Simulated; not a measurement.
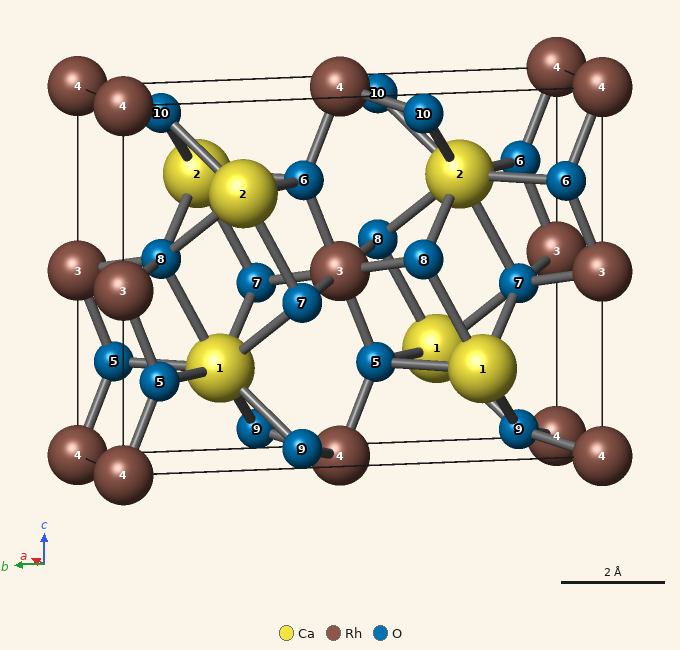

The structure as given in the input (ball-and-stick view of the cell 2 times as large as that of the calculation, set on its symmetry axes, seen at an oblique angle; atoms are numbered from 1 in the order of the input). An atom can appear more than once, as a periodic image.

# Single-point calculation, with input and output: CaRhO3

- system: CaRhO3 (Cmcm, 10 atoms in the cell)
- method: DFT PBEsol, scalar-relativistic, plane waves, PAW, spin-polarised

The structure derives from a Materials Project entry. Figures and captions count atoms from 1; the log counts them from 0 in places.

What the program printed:
```
Engine: dft, x86_64-unknown-linux-gnu
Pseudopotentials: kind: paw
Pseudopotential: Ca, paw, valence charge 10, recommended cutoff 420 eV (normal), Ca.paw
Pseudopotential: Rh, paw, valence charge 17, recommended cutoff 420 eV (normal), Rh.paw
Pseudopotential: O, paw, valence charge 6, recommended cutoff 420 eV (normal), O.paw
Functional definition: PBEsol
  exchange = pbesol_x
  correlation = pbesol_c
Crystal: 10 atoms, lattice volume = 111.342 Å³
Basis set: ecut = 420 eV, 2189 PW (Γ), exchange–correlation on 72×72×100 points (8 copies of the dense FFT grid, shifted against one another)
Bands: 56, of which v1, the nominal top of the filled ones, is band 45 counted from 1 (44 counted from 0)
Symmetry: 8 space group operations
Space group: Cmcm (ITA 63), of the structure as read, at distance tolerance 4.8e-5 Å
Magnetic group: BNS 63.457 (UNI 555), of the structure as read, at distance tolerance 4.8e-5 Å
k-points: 39 of 144
Non-local potential: Ca, projectors of the file, l = 0: 3, l = 1: 2, l = 2: 2
Non-local potential: Rh, projectors of the file, l = 0: 3, l = 1: 2, l = 2: 2, l = 3: 1
Non-local potential: O, projectors of the file, l = 0: 2, l = 1: 2, l = 2: 1
PAW form: soft (Blöchl's): semilocal exchange-correlation on the pseudo side does not see the compensation charge
PAW frozen core: Ca, regenerated for the run's functional, and the local potential with it (the file was generated under x = pbe(κ = 0.804, μ = 0.2195149727645171), c = pbe(β = 0.06672455060314922))
PAW frozen core: Rh, regenerated for the run's functional, and the local potential with it (the file was generated under x = pbe(κ = 0.804, μ = 0.2195149727645171), c = pbe(β = 0.06672455060314922))
PAW frozen core: O, regenerated for the run's functional, and the local potential with it (the file was generated under x = pbe(κ = 0.804, μ = 0.2195149727645171), c = pbe(β = 0.06672455060314922))
PAW one-centre angular grid: Ca, 110 points (default); XC on 64 Gauss nodes
PAW one-centre angular grid: Rh, 590 points (default); XC on 64 Gauss nodes
PAW one-centre angular grid: O, 110 points (default); XC on 64 Gauss nodes
Initial density: superposition of atomic densities (chi_scale 0.1, normalization cell, long waves kept (reshape's long-wave potential 0.05 eV rms))
Starting moments: Σ|m| = 2 μB on 2 of 10 sites
Initial wavefunctions: pseudopotential atomic-orbital guess
Functional: x = pbesol(κ = 0.804, μ = 0.12345679012345678), c = pbesol(β = 0.046)
SCF iter   1: F=—  HF=-19642.585705 eV  |F-HF|=—  |Δ(HF+E_count)|=         —  Δρ=9.60e-2 (↑9.60e-2 ↓7.47e-2)  dr2=6.14e1  dr2_m=3.85e-1  M=1.417 μB ∫|m|=1.575 μB  β_m=0.30  ethr=3.10e-3  ⟨swp⟩=10.2  Hψ=21747  notcnv=0
preconditioner: auto → Kerker (q_TF=auto, 2.633 Å⁻¹)  [metal: Δε(μ)=0.009 eV  Ē_g=12.341 eV  σ=0.100 eV  W_gap=0.05  n_scr=30 (ndim 8)  ℏωp=29.4 eV  f_vac=0.000  D(μ)=8.64/eV (n_scr^D=88)]
spin=Collinear: Kerker preconditioning applied to the charge; magnetization (m = ρ↑ − ρ↓) channel mixes plain (no charge-response kernel on spin).
SCF iter   2: F=—  HF=-19636.000914 eV  |F-HF|=—  |Δ(HF+E_count)|=    6.58e0  Δρ=5.28e-2 (↑5.28e-2 ↓4.24e-2)  dr2=1.46e1  dr2_m=2.45e-1  M=1.419 μB ∫|m|=1.487 μB  β_m=0.30  ethr=3.10e-3  ⟨swp⟩=2.8  Hψ=9160  notcnv=0  defer=360
SCF iter   3: F=—  HF=-19633.548747 eV  |F-HF|=—  |Δ(HF+E_count)|=    2.45e0  Δρ=2.57e-2 (↑2.47e-2 ↓2.57e-2)  dr2=3.42e0  dr2_m=1.52e-1  M=1.521 μB ∫|m|=1.568 μB  β_m=0.30  ethr=3.10e-3  ⟨swp⟩=2.9  Hψ=7838  notcnv=0  defer=415
SCF iter   4: F=—  HF=-19632.652689 eV  |F-HF|=—  |Δ(HF+E_count)|=   8.96e-1  Δρ=2.04e-2 (↑1.69e-2 ↓2.04e-2)  dr2=6.57e-1  dr2_m=1.09e-1  M=1.633 μB ∫|m|=1.669 μB  β_m=0.30  ethr=3.10e-3  ⟨swp⟩=3.4  Hψ=8011  notcnv=0  defer=423
SCF iter   5: F=—  HF=-19632.555257 eV  |F-HF|=—  |Δ(HF+E_count)|=   9.74e-2  Δρ=1.04e-2 (↑1.04e-2 ↓7.17e-3)  dr2=2.23e-1  dr2_m=5.20e-2  M=1.604 μB ∫|m|=1.640 μB  β_m=0.30  ethr=7.30e-4  ⟨swp⟩=2.9  Hψ=7869  notcnv=0  defer=452
SCF iter   6: F=—  HF=-19632.519037 eV  |F-HF|=—  |Δ(HF+E_count)|=   3.62e-2  Δρ=7.37e-3 (↑5.55e-3 ↓7.37e-3)  dr2=6.44e-2  dr2_m=3.44e-2  M=1.635 μB ∫|m|=1.672 μB  β_m=0.30  ethr=2.48e-4  ⟨swp⟩=2.1  Hψ=6206  notcnv=0  defer=450
SCF iter   7: F=—  HF=-19632.512785 eV  |F-HF|=—  |Δ(HF+E_count)|=   6.25e-3  Δρ=5.20e-3 (↑4.83e-3 ↓5.20e-3)  dr2=2.61e-2  dr2_m=2.02e-2  M=1.655 μB ∫|m|=1.693 μB  β_m=0.30  ethr=7.16e-5  ⟨swp⟩=2.4  Hψ=5382  notcnv=0  defer=450
Mixer restart at iter 7: flushing history
spin-set hold released at iteration 7 (site moments contracting): the magnetisation degrees of freedom join the quasi-Newton model from the next iteration; the mixer history was flushed
SCF iter   8: F=—  HF=-19632.515485 eV  |F-HF|=—  |Δ(HF+E_count)|=   2.70e-3  Δρ=3.95e-3 (↑3.72e-3 ↓3.95e-3)  dr2=1.67e-2  dr2_m=1.23e-2  M=1.678 μB ∫|m|=1.716 μB  β_m=0.65  ethr=2.90e-5  ⟨swp⟩=1.0  Hψ=3918  notcnv=0  defer=450
SCF iter   9: F=—  HF=-19632.520699 eV  |F-HF|=—  |Δ(HF+E_count)|=   5.21e-3  Δρ=1.13e-3 (↑1.13e-3 ↓1.01e-3)  dr2=2.92e-3  dr2_m=8.31e-4  M=1.761 μB ∫|m|=1.809 μB  β_m=0.82  ethr=1.85e-5  ⟨swp⟩=2.3  Hψ=6587  notcnv=0  defer=450
SCF iter  10: F=—  HF=-19632.521168 eV  |F-HF|=—  |Δ(HF+E_count)|=   4.68e-4  Δρ=9.76e-4 (↑7.24e-4 ↓9.76e-4)  dr2=3.00e-3  dr2_m=2.17e-4  M=1.798 μB ∫|m|=1.851 μB  β_m=0.74  ethr=3.25e-6  ⟨swp⟩=2.0  Hψ=6394  notcnv=0  defer=450
SCF iter  11: F=—  HF=-19632.520806 eV  |F-HF|=—  |Δ(HF+E_count)|=   3.62e-4  Δρ=3.15e-4 (↑3.15e-4 ↓2.33e-4)  dr2=1.64e-4  dr2_m=6.15e-5  M=1.812 μB ∫|m|=1.867 μB  β_m=0.87  ethr=3.25e-6  ⟨swp⟩=2.1  Hψ=5459  notcnv=0  defer=450
SCF iter  12: F=—  HF=-19632.520813 eV  |F-HF|=—  |Δ(HF+E_count)|=   7.50e-6  Δρ=1.25e-4 (↑5.92e-5 ↓1.25e-4)  dr2=3.10e-5  dr2_m=3.24e-6  M=1.822 μB ∫|m|=1.877 μB  β_m=0.89  ethr=1.82e-7  ⟨swp⟩=2.0  Hψ=6023  notcnv=0  defer=450
SCF iter  13: F=—  HF=-19632.520817 eV  |F-HF|=—  |Δ(HF+E_count)|=   3.78e-6  Δρ=8.22e-5 (↑8.22e-5 ↓7.50e-5)  dr2=2.01e-5  dr2_m=1.34e-6  M=1.825 μB ∫|m|=1.880 μB  β_m=0.74  ethr=3.45e-8  ⟨swp⟩=2.0  Hψ=6438  notcnv=0  defer=450
SCF iter  14: F=—  HF=-19632.520814 eV  |F-HF|=—  |Δ(HF+E_count)|=   2.91e-6  Δρ=1.88e-5 (↑1.88e-5 ↓1.34e-5)  dr2=1.24e-6  dr2_m=6.30e-8  M=1.824 μB ∫|m|=1.879 μB  β_m=0.87  ethr=2.23e-8  ⟨swp⟩=2.2  Hψ=5577  notcnv=0  defer=450
iter 15 did not close the SCF: its close was put off for a magnetic moment that had not settled (scf_convergence_deferred on its scf_iter line)
SCF iter  15: F=-19632.520814 eV  HF=-19632.520814 eV  |F-HF|=4.07e-8  |Δ(HF+E_count)|=   1.50e-7  Δρ=3.68e-6 (↑3.47e-6 ↓3.68e-6)  dr2=9.25e-8  dr2_m=3.77e-9  M=1.824 μB ∫|m|=1.879 μB  β_m=0.94  ethr=1.11e-10  ⟨swp⟩=11.5  Hψ=21669  notcnv=0
SCF iter  16: F=-19632.520814 eV  HF=-19632.520814 eV  |F-HF|=3.18e-9  |Δ(HF+E_count)|=   1.12e-8  Δρ=1.40e-6 (↑1.40e-6 ↓1.23e-6)  dr2=6.82e-9  dr2_m=9.21e-10  M=1.824 μB ∫|m|=1.879 μB  ethr=1.03e-10  ⟨swp⟩=2.0  Hψ=12522  notcnv=0
SCF 1 converged in 16 iterations: F = -19632.520814 eV  dr2 = 6.82e-9
  greatest PAW one-centre occupation: 1.000 electrons in one spin orbital (limit 2), on the Rh atom at site 3 (counted from 0), in its partial waves of l = 0
```

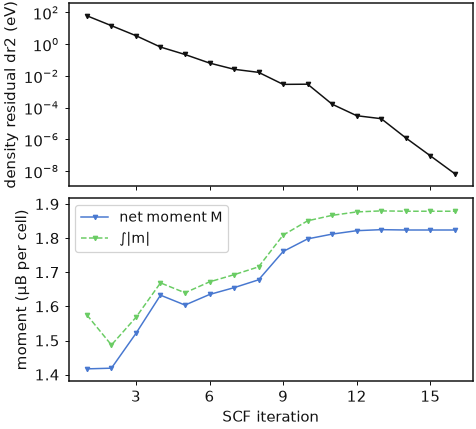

Convergence of the self-consistent field: density residual dr2 and magnetic moment against the SCF iteration. The residual falls almost steadily, with no more than small rises. The net moment goes from 1.4 to 1.8 μB per cell.

```
SCF converged after 16 iterations
Magnetization: 1.8242 μB (45.9121 up, 44.0879 down)
Absolute magnetization: 1.8639 μB (∫|ρ↑−ρ↓|, with the PAW one-centre terms)
Spin contamination: 0.0020 ħ² per cell (⟨S²⟩ above its minimum at these occupations)
Per-site moments (μB) at R_I (Å): [(0.004349815517702016, 0.9534677008355141), (0.004349815517702066, 0.9534677008355141), (0.42752324328114844, 0.8121348006970569), (0.4275232432811487, 0.8121348006970569), (0.133604859134759, 0.8121348006970569), (0.13360485913475906, 0.8121348006970569), (0.10165672321633236, 0.8360240635674709), (0.10165672321633222, 0.8360240635674709), (0.10165672321633243, 0.8360240635674709), (0.10165672321633232, 0.8360240635674709)]
Free energy (F): -19632.520814 eV
Harris-Foulkes:  -19632.520814 eV  (|F-HF|=3.18e-9)
Internal energy: -19632.495327 eV  (E = F + TS)
E sigma→0 (E₀):  -19632.508071 eV
Entropy (-TS):   -0.025486 eV (-2.549 meV/atom)
Fermi energy:    11.542220 eV
--- Per-component energies (eV) ---
  E_band       = -609.231270
  E_kinetic    = 2744.122414
  E_local      = -7411.007967  (includes V_loc(G=0)·N_el)
  E_nonlocal   = 1128.716939
  E_hartree    = 2632.840280
  E_xc         = -1148.659302
  E_vxc        = -1455.941668  (∫ρ·V_xc dr)
  E_paw        = -9631.196576  (= ΣΔE_a)
  E_vpaw       = -880.820683  (= ΣTr[D̂ρ^β])
  E_aug_tail   = 0.016822  (compensation charges beyond the density's cutoff)
  E_ewald      = -7948.329653
  E_core_change = 1.001716  (= ΣΔE_core)
  E_smearing   = -0.025486  (= −TS)
  E_closure    = -0.000000  (closes the sum)
  Σ components = -19632.520814   (vs F -19632.520814, Δ=0.00e0)
--- Forces (eV/Å), atoms counted from 1 ---
  atom   1  Ca    -0.00000000     0.06132514     0.00000000
  atom   2  Ca     0.00000000    -0.06132514    -0.00000000
  atom   3  Rh     0.00000000     0.00000000     0.00000000
  atom   4  Rh     0.00000000     0.00000000     0.00000000
  atom   5  O      0.00000000    -0.02373256    -0.00000000
  atom   6  O     -0.00000000     0.02373256     0.00000000
  atom   7  O     -0.00000000    -0.12209479     0.06457309
  atom   8  O      0.00000000     0.12209479    -0.06457309
  atom   9  O     -0.00000000    -0.12209479    -0.06457309
  atom  10  O      0.00000000     0.12209479     0.06457309
  max |Σ_I F_I| component: 2.78e-17 eV/Å
--- Stress (GPa, compression-positive) ---
       -3.044463       0.000000      -0.000000
        0.000000      -3.978270       0.000000
       -0.000000       0.000000      -3.591796
  P = ⅓ Tr σ = -3.5382 GPa (-35.382 kbar)
--- Band table (eV; the first three rows and the last of 78) ---
  k-point 0 ↑: bands = ["-68.0058", "-68.0052", "-36.0793", "-36.0584", "-35.9313", "-35.9303", "-35.6640", "-35.6609", "-27.0859", "-27.0715", "-8.8954", "-8.7486", "-8.6322", "-8.2149", "-7.9543", "-7.9350", "-7.3346", "-6.0816", "-6.0615", "-6.0499", "-5.6495", "-5.3680", "4.2742", "4.7977", "5.2676", "5.2813", "5.3625", "5.7230", "7.1879", "7.2201", "7.5874", "7.7447", "7.8763", "8.1770", "8.2725", "8.8545", "9.1586", "9.7297", "9.7556", "9.9005", "9.9155", "9.9900", "10.2691", "11.1109", "11.2417", "11.5451", "13.5291", "13.9706", "14.2036", "14.8172", "16.3746", "16.8633", "17.0626", "17.6276", "17.8721", "18.2844"]
  k-point 1 ↑: bands = ["-68.0057", "-68.0053", "-36.0762", "-36.0614", "-35.9312", "-35.9304", "-35.6635", "-35.6613", "-27.0838", "-27.0736", "-8.8250", "-8.7299", "-8.6482", "-8.3674", "-7.9515", "-7.9378", "-7.1483", "-6.3761", "-6.0173", "-5.9188", "-5.6086", "-5.4109", "4.5584", "4.8668", "5.2698", "5.2795", "5.2927", "5.8451", "6.4886", "6.9118", "7.3299", "7.9842", "8.0046", "8.4864", "8.6864", "8.8488", "8.9493", "9.3345", "9.8149", "9.8863", "10.0949", "10.1892", "10.2684", "11.2695", "11.3150", "11.3566", "13.6017", "14.0040", "14.1687", "14.5634", "16.4609", "16.8514", "17.3494", "17.6531", "17.8120", "18.3577"]
  k-point 2 ↑: bands = ["-68.0055", "-68.0055", "-36.0688", "-36.0688", "-35.9308", "-35.9308", "-35.6624", "-35.6624", "-27.0787", "-27.0787", "-8.6906", "-8.6906", "-8.6254", "-8.6254", "-7.9447", "-7.9447", "-6.7730", "-6.7730", "-5.9325", "-5.9325", "-5.5108", "-5.5108", "4.9901", "4.9901", "5.2748", "5.2748", "5.4728", "5.4728", "6.2648", "6.2648", "7.6318", "7.6318", "8.5896", "8.5896", "8.8527", "8.8527", "8.8734", "8.8734", "9.8099", "9.8099", "10.2204", "10.2204", "10.8516", "10.8516", "11.3736", "11.3736", "13.9968", "13.9968", "14.0857", "14.0857", "16.6549", "16.6549", "17.6969", "17.6969", "18.1987", "18.1987"]
  k-point 38 ↓: bands = ["-67.5948", "-67.5948", "-35.5286", "-35.5286", "-35.5063", "-35.5063", "-35.3681", "-35.3681", "-27.0718", "-27.0718", "-8.8116", "-8.8116", "-8.5015", "-8.5015", "-7.9388", "-7.9388", "-6.2845", "-6.2845", "-5.9583", "-5.9583", "-5.4117", "-5.4117", "5.5231", "5.5231", "5.5290", "5.5290", "5.7145", "5.7145", "6.4750", "6.4750", "8.1654", "8.1654", "8.3974", "8.3974", "8.6906", "8.6906", "8.9240", "8.9240", "9.7959", "9.7959", "10.2598", "10.2598", "11.3312", "11.3312", "11.7876", "11.7876", "14.3617", "14.3617", "14.5943", "14.5943", "16.4694", "16.4694", "18.1473", "18.1473", "18.4922", "18.4922"]
--- Löwdin populations: 10 sites ---
  site symbol       q [e]    m [muB]
     0     Ca      8.3035     0.0086
     1     Ca      8.3035     0.0086
     2     Rh     15.8063     0.4869
     3     Rh     15.8063     0.4869
     4      O      6.8129     0.1671
     5      O      6.8129     0.1671
     6      O      6.8417     0.1231
     7      O      6.8417     0.1231
     8      O      6.8417     0.1231
     9      O      6.8417     0.1231
  spilling = 0.008755 (of n_electrons = 90.000000)
```

File populations.tsv:
```
# site	symbol	l	j	q_up	q_dn
# orbitals = lowdin
# n_electrons = 90.000000
# spilling = 0.008755
0	Ca	0_3S	-	0.990492	0.990348
0	Ca	0_4S	-	0.174169	0.166952
0	Ca	1_3P	-	2.991379	2.990136
1	Ca	0_3S	-	0.990492	0.990348
1	Ca	0_4S	-	0.174169	0.166952
1	Ca	1_3P	-	2.991379	2.990136
2	Rh	0_4S	-	0.994536	0.994506
2	Rh	0_5S	-	0.230848	0.230765
2	Rh	1_4P	-	2.996332	2.996213
2	Rh	2_4D	-	3.924843	3.438208
3	Rh	0_4S	-	0.994536	0.994506
3	Rh	0_5S	-	0.230848	0.230765
3	Rh	1_4P	-	2.996332	2.996213
3	Rh	2_4D	-	3.924843	3.438208
4	O	0_2S	-	0.906253	0.904267
4	O	1_2P	-	2.583715	2.418627
5	O	0_2S	-	0.906253	0.904267
5	O	1_2P	-	2.583715	2.418627
6	O	0_2S	-	0.915078	0.913051
6	O	1_2P	-	2.567310	2.446282
7	O	0_2S	-	0.915078	0.913051
7	O	1_2P	-	2.567310	2.446282
8	O	0_2S	-	0.915078	0.913051
8	O	1_2P	-	2.567310	2.446282
9	O	0_2S	-	0.915078	0.913051
9	O	1_2P	-	2.567310	2.446282
```

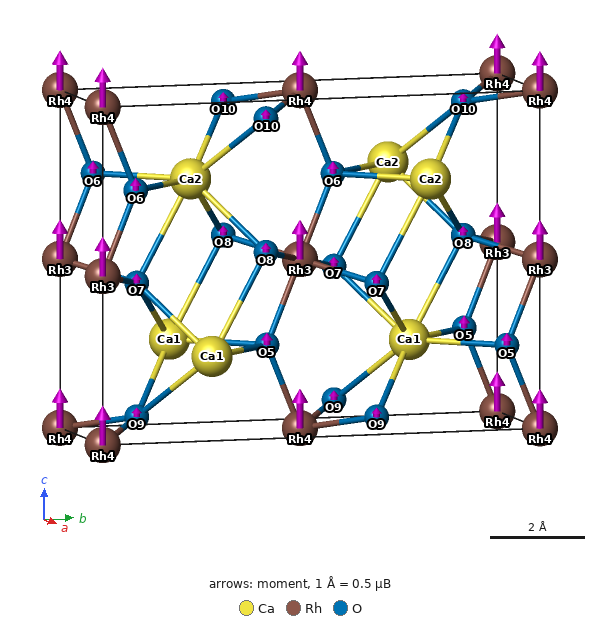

Magnetic moments of the sites as pink arrows (ball-and-stick view of the cell 2 times as large as that of the calculation, set on its symmetry axes, seen slightly off an axis; atoms are numbered from 1 in the order of the input); small moments hardly show. The run is collinear, so the axis drawn is arbitrary. Site moments: Rh3, Rh4 (0.43 μB); O5, O6 (0.13 μB); O7, O8, O9, O10 (0.10 μB). They are counted near the atoms and needn't add up to the moment of the cell.

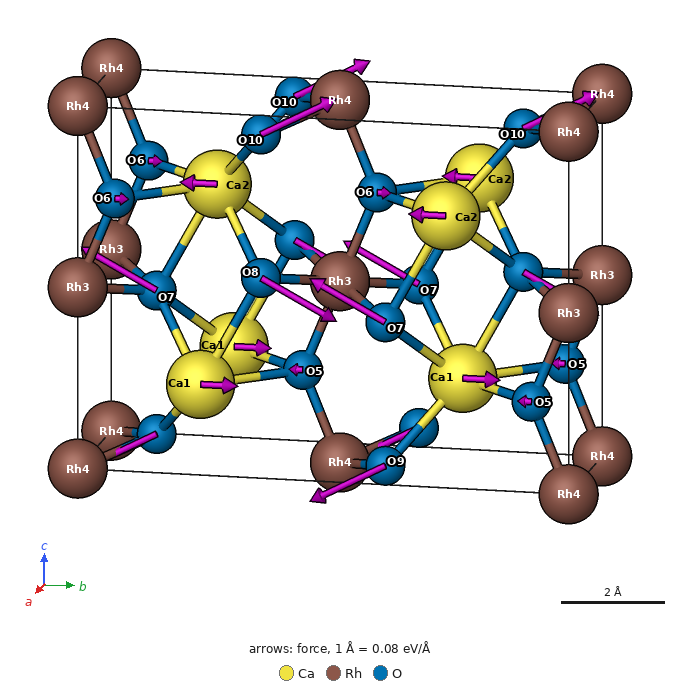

Forces on the atoms as pink arrows (ball-and-stick view of the cell 2 times as large as that of the calculation, set on its symmetry axes, seen slightly off an axis; atoms are numbered from 1 in the order of the input). The largest act on O7, O8, O9, O10 (0.14 eV/Å); Ca1, Ca2 (0.06 eV/Å). The geometry is not a stationary point of this energy.

This output came from the following input.

Input:
```yaml
crystal:
  lattice:
    - [1.5565709103, -4.9009609359, 0.0]
    - [1.5565709103, 4.9009609359, 0.0]
    - [0.0, 0.0, 7.2975860801]
  atoms:
    - { symbol: Ca, position: [0.74983703, 0.25016297, 0.25] }
    - { symbol: Ca, position: [0.25016297, 0.74983703, 0.75] }
    - { symbol: Rh, position: [0.0, 0.0, 0.5], spin: 1.0 }
    - { symbol: Rh, position: [0.0, 0.0, 0.0], spin: 1.0 }
    - { symbol: O, position: [0.07550895, 0.92449105, 0.25] }
    - { symbol: O, position: [0.92449105, 0.07550895, 0.75] }
    - { symbol: O, position: [0.37341133, 0.62658867, 0.44780441] }
    - { symbol: O, position: [0.62658867, 0.37341133, 0.55219559] }
    - { symbol: O, position: [0.37341133, 0.62658867, 0.05219559] }
    - { symbol: O, position: [0.62658867, 0.37341133, 0.94780441] }
basis:
  ecutwfc: 420
kpoints:
  mp_grid: { grid: [6, 6, 4] }
hamiltonian:
  xc: pbesol
scf:
  occupations: { method: gaussian, width: 0.1 }
  lower_state_search: "off"
output:
  forces: true
  stress: true
  eigenvalues: true
  populations: true
magnetization:
  spin_polarized: true
```

Run as:
```bash
dft run input.yaml --threads 2 --pin off --max-ram 5120MiB --backend cpu --events-out ev --progress --plain --runs-dir out
```

Results in brief:

- outcome: converged
- space group (tolerance 0.01 Å): Cmcm (63)
- electrons treated: 90
- free energy: −19632.5208 eV
- Fermi energy: 11.542 eV
- gap on the k-point mesh: none (metallic)
- net moment of the cell: 1.82 μB
- integrated absolute moment: 1.86 μB
- pressure: −3.54 GPa
- largest force (length of the vector): 0.138 eV/Å
- hardware: 2 threads of Intel Xeon @ 2.50GHz (Skylake/Cascade Lake), 32 GiB of memory available, shared host
- wall time: 24 s (CPU time 46 s)
- peak memory: 0.72 GiB
